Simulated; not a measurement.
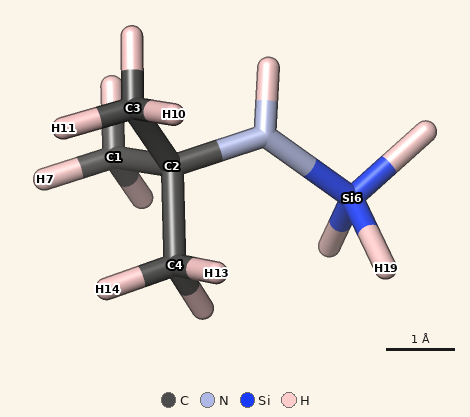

*The structure as given in the input (stick view, seen at a tilt; atoms are numbered from 1 in the order of the input).*

Bond lengths as drawn: C–C 1.52 to 1.53 Å, C–H 1.09 Å, C–N 1.46 Å, H–N 1.01 Å, H–Si 1.49 to 1.50 Å and N–Si 1.72 Å.

## Run report: C4H13NSi, molecular dynamics (part 1 of 2)

The run: molecular dynamics of C4H13NSi, SMILES CC(C)(C)N[SiH3]. Method and program: RKS r2SCAN-d4/6-31G*.

The geometry comes from this level: PBE0-D4/def2-TZVP. Figures and captions count atoms from 1; the log counts them from 0 in places.

### Input
```yaml
crystal:
  periodic: [false, false, false]
  atoms:
    - {symbol: C, position_ang: [-0.500780, -1.617430, 0.018020]}
    - {symbol: C, position_ang: [0.319616, -0.335710, -0.133677]}
    - {symbol: C, position_ang: [1.806725, -0.671345, -0.113293]}
    - {symbol: C, position_ang: [-0.031672, 0.343712, -1.450724]}
    - {symbol: N, position_ang: [0.040467, 0.589426, 0.963139]}
    - {symbol: Si, position_ang: [-1.242212, 1.727805, 1.061646]}
    - {symbol: H, position_ang: [-0.296208, -2.320617, -0.794065]}
    - {symbol: H, position_ang: [-1.569740, -1.391093, 0.014992]}
    - {symbol: H, position_ang: [-0.263186, -2.114047, 0.962774]}
    - {symbol: H, position_ang: [2.403653, 0.235189, -0.231353]}
    - {symbol: H, position_ang: [2.063299, -1.367758, -0.915339]}
    - {symbol: H, position_ang: [2.082924, -1.140167, 0.836083]}
    - {symbol: H, position_ang: [0.541775, 1.264158, -1.578541]}
    - {symbol: H, position_ang: [0.186081, -0.320249, -2.289554]}
    - {symbol: H, position_ang: [-1.096835, 0.592067, -1.500267]}
    - {symbol: H, position_ang: [0.393144, 0.254129, 1.847128]}
    - {symbol: H, position_ang: [-1.220499, 2.236410, 2.458110]}
    - {symbol: H, position_ang: [-2.599963, 1.167284, 0.782557]}
    - {symbol: H, position_ang: [-1.058291, 2.863839, 0.118665]}
basis:
  gaussian: {orbitals: "6-31G*"}
hamiltonian: {xc: {name: r2SCAN}, dispersion: d4}
md: {timestep: 2 fs, n_steps: 50, ensemble: nvt_langevin, temperature: 500, initial_velocities: maxwell_boltzmann, friction: 0.01, seed: 555}
```

Hardware: 4 threads of Arm Neoverse V2, 23 GiB of memory available, shared host.

Launched with:
```bash
dft run in.yaml --threads 4 --pin off --events-out ev --progress --plain --max-ram 11315MiB
```

### What the program printed
```
Functional definition: r2SCAN
  name "r2SCAN"
  cite "Furness, Kaplan, Ning, Perdew & Sun, J. Phys. Chem. Lett. 11, 8208 (2020) doi:10.1021/acs.jpclett.0c02405"
  cite "Furness, Kaplan, Ning, Perdew & Sun, J. Phys. Chem. Lett. 11, 9248 (2020) doi:10.1021/acs.jpclett.0c03077"
  parent r2scan
  parameter k0 = 0.174
  parameter k1 = 0.065
  parameter a1 = 4.9479
  exchange = r2scan_x(k0 = k0, k1 = k1, a1 = a1)
  correlation = r2scan_c
1634 factors; their error is unknown
mean field evaluation 1: about -13711.0479 eV, gradient 7.4e1 eV
mean field evaluation 2: about -13691.0695 eV, gradient 1.1e2 eV
mean field evaluation 4: about -13723.2448 eV, gradient 5.7e0 eV
mean field evaluation 8: about -13723.2073 eV, gradient 4.2e-1 eV
mean field evaluation 16: about -13723.2076 eV, gradient 1.7e-5 eV
mean field -13723.20760348 eV, -504.3185775037 hartree, gradient 1.8e-5 eV, S^2 0.000000; 0 other end points of the search recorded, 0 dependent functions left out
the calculation of the forces begins
reference -13723.20761394 eV, -504.3185778881 hartree; 29, 29 occupied and 91, 91 virtual orbitals, 1634 factors
md step     0: t =     0.00 fs  T =   473.7 K  F+E_penalty+E_count = -13723.33069765 eV  E_kin = 1.163340 eV  (27 SCF iters)
these checks for a lower state are left out or cut short: starts, cluster_reference, orbital_swaps, neighbouring_geometries, increment
1634 factors; their error is unknown
mean field -13722.82626339 eV, -504.3045635139 hartree, gradient 1.8e-5 eV, S^2 0.000000; 0 other end points of the search recorded, 0 dependent functions left out
the calculation of the forces begins
reference -13722.82627388 eV, -504.3045638992 hartree; 29, 29 occupied and 91, 91 virtual orbitals, 1634 factors
md step     1: t =     2.00 fs  T =   315.7 K  F+E_penalty+E_count = -13722.94899565 eV  E_kin = 0.775406 eV  (29 SCF iters, 5 dispersion substeps)
[... from here on the SCF iterations and repeated set-up lines of each step are left out, up to the last step ...]
md step     2: t =     4.00 fs  T =   217.4 K  F+E_penalty+E_count = -13722.79861912 eV  E_kin = 0.533941 eV  (28 SCF iters, 5 dispersion substeps)
md step     3: t =     6.00 fs  T =   193.3 K  F+E_penalty+E_count = -13722.76701455 eV  E_kin = 0.474715 eV  (29 SCF iters, 5 dispersion substeps)
md step     4: t =     8.00 fs  T =   188.7 K  F+E_penalty+E_count = -13722.66671662 eV  E_kin = 0.463519 eV  (28 SCF iters, 5 dispersion substeps)
md step     5: t =    10.00 fs  T =   312.2 K  F+E_penalty+E_count = -13722.99224925 eV  E_kin = 0.766857 eV  (29 SCF iters, 5 dispersion substeps)
md step     6: t =    12.00 fs  T =   292.3 K  F+E_penalty+E_count = -13722.83192649 eV  E_kin = 0.717977 eV  (29 SCF iters, 5 dispersion substeps)
md step     7: t =    14.00 fs  T =   232.7 K  F+E_penalty+E_count = -13722.64856507 eV  E_kin = 0.571428 eV  (28 SCF iters, 5 dispersion substeps)
md step     8: t =    16.00 fs  T =   234.9 K  F+E_penalty+E_count = -13722.62111142 eV  E_kin = 0.576843 eV  (28 SCF iters, 5 dispersion substeps)
md step     9: t =    18.00 fs  T =   241.7 K  F+E_penalty+E_count = -13722.64710125 eV  E_kin = 0.593707 eV  (29 SCF iters, 5 dispersion substeps)
md step    10: t =    20.00 fs  T =   316.2 K  F+E_penalty+E_count = -13722.84191662 eV  E_kin = 0.776686 eV  (29 SCF iters, 5 dispersion substeps)
md step    11: t =    22.00 fs  T =   343.8 K  F+E_penalty+E_count = -13722.91283050 eV  E_kin = 0.844261 eV  (29 SCF iters, 5 dispersion substeps)
md step    12: t =    24.00 fs  T =   295.1 K  F+E_penalty+E_count = -13722.73233302 eV  E_kin = 0.724717 eV  (29 SCF iters, 5 dispersion substeps)
md step    13: t =    26.00 fs  T =   254.6 K  F+E_penalty+E_count = -13722.65551372 eV  E_kin = 0.625356 eV  (28 SCF iters, 5 dispersion substeps)
md step    14: t =    28.00 fs  T =   265.7 K  F+E_penalty+E_count = -13722.66803315 eV  E_kin = 0.652487 eV  (29 SCF iters, 5 dispersion substeps)
md step    15: t =    30.00 fs  T =   287.0 K  F+E_penalty+E_count = -13722.70176037 eV  E_kin = 0.704859 eV  (29 SCF iters, 5 dispersion substeps)
md step    16: t =    32.00 fs  T =   293.3 K  F+E_penalty+E_count = -13722.80839564 eV  E_kin = 0.720258 eV  (29 SCF iters, 5 dispersion substeps)
md step    17: t =    34.00 fs  T =   282.9 K  F+E_penalty+E_count = -13722.72606869 eV  E_kin = 0.694805 eV  (28 SCF iters, 5 dispersion substeps)
md step    18: t =    36.00 fs  T =   245.6 K  F+E_penalty+E_count = -13722.57495478 eV  E_kin = 0.603158 eV  (47 SCF iters, 5 dispersion substeps)
md step    19: t =    38.00 fs  T =   274.9 K  F+E_penalty+E_count = -13722.64512174 eV  E_kin = 0.675205 eV  (28 SCF iters, 5 dispersion substeps)
md step    20: t =    40.00 fs  T =   287.6 K  F+E_penalty+E_count = -13722.72837126 eV  E_kin = 0.706226 eV  (28 SCF iters, 5 dispersion substeps)
md step    21: t =    42.00 fs  T =   334.3 K  F+E_penalty+E_count = -13722.78852515 eV  E_kin = 0.821029 eV  (28 SCF iters, 5 dispersion substeps)
md step    22: t =    44.00 fs  T =   355.6 K  F+E_penalty+E_count = -13722.87019556 eV  E_kin = 0.873295 eV  (28 SCF iters, 5 dispersion substeps)
md step    23: t =    46.00 fs  T =   342.0 K  F+E_penalty+E_count = -13722.63672082 eV  E_kin = 0.839953 eV  (28 SCF iters, 5 dispersion substeps)
md step    24: t =    48.00 fs  T =   330.7 K  F+E_penalty+E_count = -13722.63556381 eV  E_kin = 0.812205 eV  (29 SCF iters, 5 dispersion substeps)
md step    25: t =    50.00 fs  T =   299.5 K  F+E_penalty+E_count = -13722.54819913 eV  E_kin = 0.735540 eV  (28 SCF iters, 5 dispersion substeps)
md step    26: t =    52.00 fs  T =   303.6 K  F+E_penalty+E_count = -13722.62094866 eV  E_kin = 0.745645 eV  (29 SCF iters, 5 dispersion substeps)
md step    27: t =    54.00 fs  T =   351.3 K  F+E_penalty+E_count = -13722.71136424 eV  E_kin = 0.862687 eV  (28 SCF iters, 5 dispersion substeps)
md step    28: t =    56.00 fs  T =   321.7 K  F+E_penalty+E_count = -13722.64050227 eV  E_kin = 0.790095 eV  (28 SCF iters, 5 dispersion substeps)
md step    29: t =    58.00 fs  T =   327.2 K  F+E_penalty+E_count = -13722.65592670 eV  E_kin = 0.803622 eV  (28 SCF iters, 5 dispersion substeps)
md step    30: t =    60.00 fs  T =   282.6 K  F+E_penalty+E_count = -13722.55430504 eV  E_kin = 0.694087 eV  (28 SCF iters, 5 dispersion substeps)
md step    31: t =    62.00 fs  T =   285.6 K  F+E_penalty+E_count = -13722.48530013 eV  E_kin = 0.701442 eV  (29 SCF iters, 5 dispersion substeps)
md step    32: t =    64.00 fs  T =   347.1 K  F+E_penalty+E_count = -13722.57645217 eV  E_kin = 0.852543 eV  (28 SCF iters, 5 dispersion substeps)
md step    33: t =    66.00 fs  T =   347.9 K  F+E_penalty+E_count = -13722.64298019 eV  E_kin = 0.854390 eV  (28 SCF iters, 5 dispersion substeps)
md step    34: t =    68.00 fs  T =   395.8 K  F+E_penalty+E_count = -13722.71921490 eV  E_kin = 0.971982 eV  (28 SCF iters, 5 dispersion substeps)
md step    35: t =    70.00 fs  T =   370.1 K  F+E_penalty+E_count = -13722.69231697 eV  E_kin = 0.908957 eV  (29 SCF iters, 5 dispersion substeps)
md step    36: t =    72.00 fs  T =   313.4 K  F+E_penalty+E_count = -13722.51371001 eV  E_kin = 0.769787 eV  (29 SCF iters, 5 dispersion substeps)
md step    37: t =    74.00 fs  T =   257.2 K  F+E_penalty+E_count = -13722.46837116 eV  E_kin = 0.631788 eV  (29 SCF iters, 5 dispersion substeps)
md step    38: t =    76.00 fs  T =   260.2 K  F+E_penalty+E_count = -13722.50288155 eV  E_kin = 0.639149 eV  (29 SCF iters, 5 dispersion substeps)
md step    39: t =    78.00 fs  T =   329.3 K  F+E_penalty+E_count = -13722.64668735 eV  E_kin = 0.808817 eV  (28 SCF iters, 5 dispersion substeps)
md step    40: t =    80.00 fs  T =   390.5 K  F+E_penalty+E_count = -13722.74447460 eV  E_kin = 0.959140 eV  (29 SCF iters, 5 dispersion substeps)
md step    41: t =    82.00 fs  T =   398.7 K  F+E_penalty+E_count = -13722.65877210 eV  E_kin = 0.979301 eV  (29 SCF iters, 5 dispersion substeps)
md step    42: t =    84.00 fs  T =   307.6 K  F+E_penalty+E_count = -13722.43791813 eV  E_kin = 0.755408 eV  (29 SCF iters, 5 dispersion substeps)
md step    43: t =    86.00 fs  T =   322.2 K  F+E_penalty+E_count = -13722.44426748 eV  E_kin = 0.791397 eV  (28 SCF iters, 5 dispersion substeps)
md step    44: t =    88.00 fs  T =   344.6 K  F+E_penalty+E_count = -13722.54743702 eV  E_kin = 0.846272 eV  (29 SCF iters, 5 dispersion substeps)
md step    45: t =    90.00 fs  T =   377.4 K  F+E_penalty+E_count = -13722.57949786 eV  E_kin = 0.926818 eV  (29 SCF iters, 5 dispersion substeps)
md step    46: t =    92.00 fs  T =   381.3 K  F+E_penalty+E_count = -13722.54541697 eV  E_kin = 0.936362 eV  (28 SCF iters, 5 dispersion substeps)
md step    47: t =    94.00 fs  T =   306.5 K  F+E_penalty+E_count = -13722.39103225 eV  E_kin = 0.752643 eV  (29 SCF iters, 5 dispersion substeps)
md step    48: t =    96.00 fs  T =   287.0 K  F+E_penalty+E_count = -13722.37590273 eV  E_kin = 0.704813 eV  (29 SCF iters, 5 dispersion substeps)
md step    49: t =    98.00 fs  T =   354.2 K  F+E_penalty+E_count = -13722.47331088 eV  E_kin = 0.870009 eV  (28 SCF iters, 5 dispersion substeps)
these checks for a lower state are left out or cut short: starts, cluster_reference, orbital_swaps, neighbouring_geometries, increment
1634 factors; their error is unknown
mean field -13722.35793395 eV, -504.2873527244 hartree, gradient 1.9e-5 eV, S^2 0.000000; 0 other end points of the search recorded, 0 dependent functions left out
the calculation of the forces begins
reference -13722.35794427 eV, -504.2873531038 hartree; 29, 29 occupied and 91, 91 virtual orbitals, 1634 factors
1634 factors; their error is unknown
mean field evaluation 416: about -13722.3579 eV, gradient 2.2e-4 eV
mean field -13722.35793395 eV, -504.2873527244 hartree, gradient 1.8e-5 eV, S^2 0.000000; 1 other end points of the search recorded, 0 dependent functions left out
the calculation of the forces begins
reference -13722.35794427 eV, -504.2873531038 hartree; 29, 29 occupied and 91, 91 virtual orbitals, 1634 factors
md step    50: t =   100.00 fs  T =   333.6 K  F+E_penalty+E_count = -13722.48164190 eV  E_kin = 0.819382 eV  (48 SCF iters, 5 dispersion substeps)
```

The run behind this (19 atoms in its input) needed 3.2 min on 4 threads of Arm Neoverse V2. The machine was shared with other jobs. The program was a development build.
